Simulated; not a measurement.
## CaIn2 (P6_3/mmc) as a reference phase

Aim: the relaxed structure and energy per atom of CaIn2 (P6_3/mmc), a reference for formation energies.

Calculated with an electronic-structure code; plane-wave PAW DFT, PBEsol; relaxation of a reference phase for chemical potentials; PAW set soft_1.

## Step 1: The starting structure

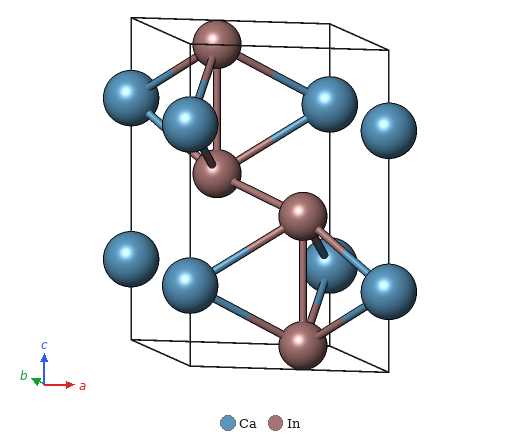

Start, viewed slightly off an axis; calcium blue, indium brown. Bonds to atoms that aren't drawn are left out. Some periodic images of atoms are drawn too.

## Step 2: Reference phase

Lattice and positions are set free, within the symmetry that the program keeps.

The input, pbesol/input.yaml:

```yaml
crystal:
  lattice:
    - [4.9033502, 0.0, 0.0]
    - [-2.4516751, 4.2464258, 0.0]
    - [0.0, 0.0, 7.8114262]
  atoms:
    - { symbol: Ca, position: [0.0, 0.0, 0.75] }
    - { symbol: Ca, position: [0.0, 0.0, 0.25] }
    - { symbol: In, position: [0.33333333, 0.66666667, 0.9505128] }
    - { symbol: In, position: [0.66666667, 0.33333333, 0.4505128] }
    - { symbol: In, position: [0.33333333, 0.66666667, 0.5494872] }
    - { symbol: In, position: [0.66666667, 0.33333333, 0.0494872] }
basis:
  ecutwfc: 420
  xc_grid: 2
hamiltonian:
  xc: pbesol
  pseudopotentials: { kind: paw, paw: { folder: soft_1 }, xc_functional: pbe }
kpoints:
  mp_grid: { grid: [9, 9, 5] }
scf:
  occupations: { method: fermi_dirac, width: 0.05 }
  max_iter: 150
output:
  forces: true
  stress: true
relax:
  f_tol: 0.01
  max_steps: 60
  cell: {}
checkpoint:
  write: "../pbesol.run"
  compress: false
  write_wavefunctions: false
  write_every: 100000
```

On the command line:

```sh
dft run input.yaml --threads 4 --pin off --max-ram 6594MiB --backend cpu --events-out ev --progress --plain --runs-dir out
```

Numbers of over 12 decimals in the logs are rounded to 6 here.

Output:

```text
[... repeated set-up lines and file paths are left out, and long positions are rounded to six places ...]
Engine: dft, aarch64-unknown-linux-gnu
Pseudopotentials: kind: paw
Pseudopotential: Ca, paw, valence charge 10, recommended cutoff 420 eV (normal), soft_1/Ca.paw
Pseudopotential: In, paw, valence charge 13, recommended cutoff 420 eV (normal), soft_1/In.paw
Functional definition: PBEsol
  exchange = pbesol_x
  correlation = pbesol_c
Crystal: 6 atoms, lattice volume = 162.647 Å³
Basis set: ecut = 420 eV, 3177 PW (Γ), exchange–correlation on 72×72×108 points (8 copies of the dense FFT grid, shifted against one another)
Bands: 44, of which v1, the nominal top of the filled ones, is band 36 counted from 1 (35 counted from 0)
Symmetry: 24 space group operations
Space group: P63/mmc (ITA 194), of the structure as read, at distance tolerance 5.5e-5 Å
k-points: 36 of 405
Non-local potential: Ca, projectors of the file, l = 0: 3, l = 1: 2, l = 2: 2
Non-local potential: In, projectors of the file, l = 0: 2, l = 1: 2, l = 2: 2, l = 3: 1
PAW form: soft (Blöchl's): semilocal exchange-correlation on the pseudo side does not see the compensation charge
PAW frozen core: Ca, regenerated for the run's functional, and the local potential with it (the file was generated under x = pbe(κ = 0.804, μ = 0.219515), c = pbe(β = 0.066725))
PAW frozen core: In, regenerated for the run's functional, and the local potential with it (the file was generated under x = pbe(κ = 0.804, μ = 0.219515), c = pbe(β = 0.066725))
PAW one-centre angular grid: Ca, 110 points (default); XC on 64 Gauss nodes
PAW one-centre angular grid: In, 590 points (default); XC on 64 Gauss nodes
Initial density: superposition of atomic densities (chi_scale 0.1, normalization cell, long waves kept (reshape's long-wave potential 0.00 eV rms))
Initial wavefunctions: pseudopotential atomic-orbital guess
Functional: x = pbesol(κ = 0.804, μ = 0.123457), c = pbesol(β = 0.046)
SCF iter   1: F=—  HF=-25694.268740 eV  |F-HF|=—  |Δ(HF+E_count)|=         —  Δρ=4.18e-2  dr2=6.03e0  ethr=3.10e-3  ⟨swp⟩=11.1  Hψ=8097  notcnv=0  defer=1
preconditioner: auto → Kerker (q_TF=auto, 2.382 Å⁻¹)  [metal: Δε(μ)=0.054 eV  Ē_g=11.492 eV  σ=0.050 eV  W_gap=0.26  n_scr=34 (ndim 8)  ℏωp=21.8 eV  f_vac=0.000  D(μ)=1.24/eV (n_scr^D=2)]
SCF iter   2: F=—  HF=-25692.625004 eV  |F-HF|=—  |Δ(HF+E_count)|=    1.64e0  Δρ=1.95e-2  dr2=1.22e0  ethr=3.10e-3  ⟨swp⟩=3.1  Hψ=3399  notcnv=0  defer=36
SCF iter   3: F=—  HF=-25692.332877 eV  |F-HF|=—  |Δ(HF+E_count)|=   2.92e-1  Δρ=7.03e-3  dr2=1.29e-1  ethr=1.70e-3  ⟨swp⟩=3.9  Hψ=2703  notcnv=0  defer=37
SCF iter   4: F=—  HF=-25692.303970 eV  |F-HF|=—  |Δ(HF+E_count)|=   2.89e-2  Δρ=1.31e-3  dr2=4.03e-3  ethr=1.79e-4  ⟨swp⟩=4.1  Hψ=3051  notcnv=0  defer=42
SCF iter   5: F=—  HF=-25692.303682 eV  |F-HF|=—  |Δ(HF+E_count)|=   2.87e-4  Δρ=4.66e-4  dr2=6.17e-4  ethr=5.59e-6  ⟨swp⟩=2.1  Hψ=2900  notcnv=0  defer=41
SCF iter   6: F=—  HF=-25692.303614 eV  |F-HF|=—  |Δ(HF+E_count)|=   6.79e-5  Δρ=1.37e-4  dr2=5.77e-5  ethr=8.56e-7  ⟨swp⟩=3.0  Hψ=2591  notcnv=0  defer=41
SCF iter   7: F=—  HF=-25692.303614 eV  |F-HF|=—  |Δ(HF+E_count)|=   7.57e-7  Δρ=4.22e-5  dr2=3.35e-6  ethr=8.01e-8  ⟨swp⟩=2.0  Hψ=2876  notcnv=0  defer=41
SCF iter   8: F=—  HF=-25692.303614 eV  |F-HF|=—  |Δ(HF+E_count)|=   3.61e-8  Δρ=8.92e-6  dr2=2.66e-7  ethr=4.66e-9  ⟨swp⟩=3.0  Hψ=2805  notcnv=0  defer=41
SCF iter   9: F=-25692.303614 eV  HF=-25692.303614 eV  |F-HF|=1.64e-8  |Δ(HF+E_count)|=   7.58e-9  Δρ=3.35e-6  dr2=3.90e-8  ethr=1.39e-10  ⟨swp⟩=4.0  Hψ=4572  notcnv=0
SCF 1 converged in 9 iterations: F = -25692.303614 eV  dr2 = 3.90e-8
  greatest PAW one-centre occupation: 0.995 electrons in one spin orbital (limit 2), on the Ca atom at site 1 (counted from 0), in its partial waves of l = 0
relax step   1: F+E_penalty+E_count = -25692.30361368 eV  Δ(F+E_penalty+E_count) = +0.000e0 eV  max|allowed force component| = 3.581e-2 eV/Å  Δτ_max = 0.0000 Å  P = -1.388 GPa  Ω = 162.647 Å³  (9 SCF iters, dr2 threshold 1.00e-7 eV, accepted)
[... the SCF cycles and remarks between the steps are left out from here to the last step ...]
relax step   2: F+E_penalty+E_count = -25692.33404390 eV  Δ(F+E_penalty+E_count) = -3.043e-2 eV  max|allowed force component| = 8.140e-4 eV/Å  Δτ_max = 0.0150 Å  P = +0.114 GPa  Ω = 156.545 Å³  energy of the carried Pulay correction = +5.079e-4 eV  (6 SCF iters, dr2 threshold 6.00e-7 eV, accepted)
relax step   3: F+E_penalty+E_count = -25692.33419534 eV  Δ(F+E_penalty+E_count) = -1.514e-4 eV  max|allowed force component| = 1.808e-3 eV/Å  Δτ_max = 0.0011 Å  P = -0.014 GPa  Ω = 156.925 Å³  energy of the carried Pulay correction = +4.753e-4 eV  (5 SCF iters, dr2 threshold 6.09e-8 eV, accepted)
Initial wavefunctions: pseudopotential atomic-orbital guess (no wavefunctions were taken with the density)
iter 1 solved again at ethr=7.10e-8 eV; its pass at ethr=3.10e-3 eV (dr2=5.11e-5 eV) is discarded
SCF iter   1: F=—  HF=-25692.333735 eV  |F-HF|=—  |Δ(HF+E_count)|=         —  Δρ=3.27e-5  dr2=3.24e-7  ethr=7.10e-8  ⟨swp⟩=3.1  Hψ=12052  notcnv=0
SCF iter   2: F=—  HF=-25692.333732 eV  |F-HF|=—  |Δ(HF+E_count)|=   2.68e-6  Δρ=1.67e-5  dr2=1.07e-7  ethr=4.50e-10  ⟨swp⟩=2.0  Hψ=2728  notcnv=0
SCF iter   3: F=—  HF=-25692.333732 eV  |F-HF|=—  |Δ(HF+E_count)|=   2.60e-8  Δρ=4.13e-6  dr2=1.59e-8  ethr=1.48e-10  ⟨swp⟩=2.2  Hψ=2593  notcnv=0
SCF iter   4: F=—  HF=-25692.333732 eV  |F-HF|=—  |Δ(HF+E_count)|=   3.79e-9  Δρ=4.94e-7  dr2=7.59e-10  ethr=2.21e-11  ⟨swp⟩=2.0  Hψ=1886  notcnv=0
SCF iter   5: F=—  HF=-25692.333732 eV  |F-HF|=—  |Δ(HF+E_count)|=  3.64e-12  Δρ=1.56e-7  dr2=7.85e-11  ethr=1.05e-12  ⟨swp⟩=2.6  Hψ=2596  notcnv=0
SCF iter   6: F=-25692.333732 eV  HF=-25692.333732 eV  |F-HF|=3.64e-12  |Δ(HF+E_count)|=  3.64e-12  Δρ=4.39e-8  dr2=3.93e-12  ethr=1.00e-12  ⟨swp⟩=4.0  Hψ=4551  notcnv=0
SCF 4 converged in 6 iterations: F = -25692.333732 eV  dr2 = 3.93e-12
relax step   4: F+E_penalty+E_count = -25692.33373206 eV  Δ(F+E_penalty+E_count) = +4.633e-4 eV  max|allowed force component| = 1.819e-3 eV/Å  Δτ_max = 0.0000 Å  P = -0.015 GPa  Ω = 156.925 Å³  stress off target by 2.04e-2 GPa  SCF on the basis re-selected at this cell (its energy is not comparable with the rows above)  (6 SCF iters)
basis re-selected at this cell: Δ(F+E_penalty+E_count) = +4.633e-4 eV, ΔP = -0.001 GPa vs the last step (what re-selecting the basis moved, of the pressure what is left beyond the Pulay correction that the steps carried, after the strain that the cell walked [...]
SCF converged after 6 iterations
Free energy (F): -25692.333732 eV
Harris-Foulkes:  -25692.333732 eV  (|F-HF|=3.64e-12)
Internal energy: -25692.323954 eV  (E = F + TS)
E sigma→0 (E₀):  -25692.328843 eV
Entropy (-TS):   -0.009778 eV (-1.630 meV/atom)
Fermi energy:    9.838094 eV
--- Per-component energies (eV) ---
  E_band       = -367.061863
  E_kinetic    = 1388.280755
  E_local      = -5728.947001  (includes V_loc(G=0)·N_el)
  E_nonlocal   = 1491.612465
  E_hartree    = 2205.820324
  E_xc         = -824.062657
  E_vxc        = -679.864034  (∫ρ·V_xc dr)
  E_paw        = -18235.704992  (= ΣΔE_a)
  E_vpaw       = -1249.785275  (= ΣTr[D̂ρ^β])
  E_aug_tail   = 0.000541  (compensation charges beyond the density's cutoff)
  E_ewald      = -5990.504591
  E_core_change = 1.181203  (= ΣΔE_core)
  E_smearing   = -0.009778  (= −TS)
  E_closure    = 0.000000  (closes the sum)
  Σ components = -25692.333732   (vs F -25692.333732, Δ=0.00e0)
--- Forces (eV/Å), atoms counted from 1 ---
  atom   1  Ca    -0.00000000     0.00000000     0.00000000
  atom   2  Ca     0.00000000    -0.00000000    -0.00000000
  atom   3  In     0.00000000     0.00000000    -0.00181863
  atom   4  In     0.00000000    -0.00000000    -0.00181863
  atom   5  In     0.00000000     0.00000000     0.00181863
  atom   6  In    -0.00000000    -0.00000000     0.00181863
  max |Σ_I F_I| component: 3.47e-17 eV/Å
--- Stress (GPa, compression-positive) ---
       -0.020415       0.000000      -0.000000
        0.000000      -0.020415       0.000000
       -0.000000       0.000000      -0.003695
  P = ⅓ Tr σ = -0.0148 GPa (-0.148 kbar)
--- Relaxed structure (3 steps of the walk, 3 accepted, 1 SCFs on fresh bases) ---
  F+E_penalty+E_count = -25692.33373206 eV   max|allowed force component| = 1.819e-3 eV/Å   (the final SCF, on the basis selected at the relaxed cell)
  cell:  # Å, volume = 156.9247 Å³
    - [4.873132, 0, 0]
    - [-2.436566, 4.220256, 0]
    - [0, 0.0, 7.630348]
  atoms:
    - { symbol: Ca, position: [0, 0, 0.750000] }
    - { symbol: Ca, position: [0, 0, 0.250000] }
    - { symbol: In, position: [0.333333, 0.666667, 0.952566] }
    - { symbol: In, position: [0.666667, 0.333333, 0.452566] }
    - { symbol: In, position: [0.333333, 0.666667, 0.547434] }
    - { symbol: In, position: [0.666667, 0.333333, 0.047434] }
```

It took 14 s on 4 threads of Arm Neoverse V1, shared host; peak memory 0.6 GiB; 51 s of CPU time.

Relaxation path:

| step | energy less that of the first step (eV) | largest force component (eV/Å) | pressure (GPa) | volume (Å³) |
| --- | --- | --- | --- | --- |
| 1 | 0.0000 | 0.0358 | -1.39 | 162.65 |
| 2 | -0.0304 | 0.0008 | 0.11 | 156.54 |
| 3 | -0.0306 | 0.0018 | -0.01 | 156.92 |
| 4* | -0.0301 | 0.0018 | -0.01 | 156.92 |

Relaxation steps marked * repeat the geometry before them on a plane-wave basis chosen anew for their cell, so energy and pressure can jump there.

The run keeps the 24 symmetry operations that it works with, so distortions that break them were not tested.

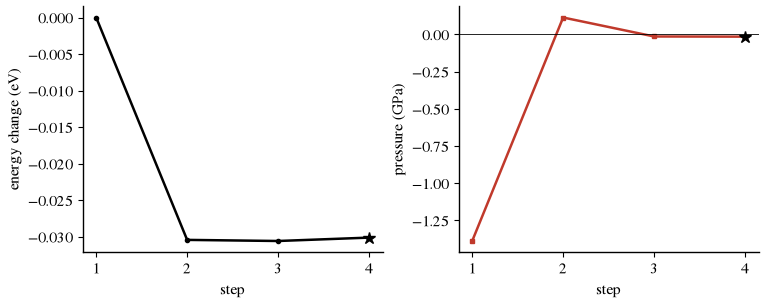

Energy and pressure along the relaxation. Stars mark steps on a basis chosen anew.

| conventional cell, symmetrised | before | after | change |
| --- | --- | --- | --- |
| a (Å) | 4.903 | 4.873 | -0.6 % |
| b (Å) | 4.903 | 4.873 | -0.6 % |
| c (Å) | 7.811 | 7.630 | -2.3 % |
| volume (Å³/atom) | 27.11 | 26.15 | -3.5 % |

The atoms that moved most (Å, as changes of fractional coordinates times the final cell):

| atom | dx | dy | dz | length |
| --- | --- | --- | --- | --- |
| In5 | 0.000 | 0.000 | -0.016 | 0.016 |
| In6 | 0.000 | 0.000 | -0.016 | 0.016 |
| In4 | 0.000 | 0.000 | 0.016 | 0.016 |
| In3 | 0.000 | 0.000 | 0.016 | 0.016 |

The relaxed structure:

```xyz
6
Lattice="4.8731 0.0000 0.0000 -2.4366 4.2203 0.0000 0.0000 0.0000 7.6303" Properties=species:S:1:pos:R:3 pbc="T T T"
Ca    0.0000    0.0000    5.7228
Ca    0.0000    0.0000    1.9076
In    0.0000    2.8135    7.2684
In    2.4366    1.4068    3.4532
In    0.0000    2.8135    4.1771
In    2.4366    1.4068    0.3619
```

This step gave:

```
energy per atom on the program's zero : -4282.0548 eV
```

The relaxation ends with a largest force component of 0.0018 eV/Å and a pressure of -0.01 GPa.

## Step 3: Results

```json
{
 "formation energy from Ca (fcc) and In (body-centred tetragonal)": "-0.497 eV/atom",
 "volume per atom, start and end": "27.11 and 26.15 Å³",
 "cell vectors at the end, lengths": "4.873, 4.873, 7.630 Å"
}
```

The cell shrank by 3.5 % in volume. From the first step to the last the energy fell by 0.030 eV, across changes of basis, and the largest move was 0.016 Å (In5 and 3 other atoms alike). The energy per atom is on the program's own zero and has a meaning only in differences between runs alike.

[Logs are printed without paths, hosts, clocks, repeated set-up lines and the standing remarks that a program may print on its own settings, such as how far it seeks lower states.]

[Elemental Th, Pa, Ac and Ra were run at their measured lattice, without relaxation.]

[Hosts, paths, dates, database ids (printed as entryN), source tags and the programs' standing remarks are cut or masked in the printed files.]
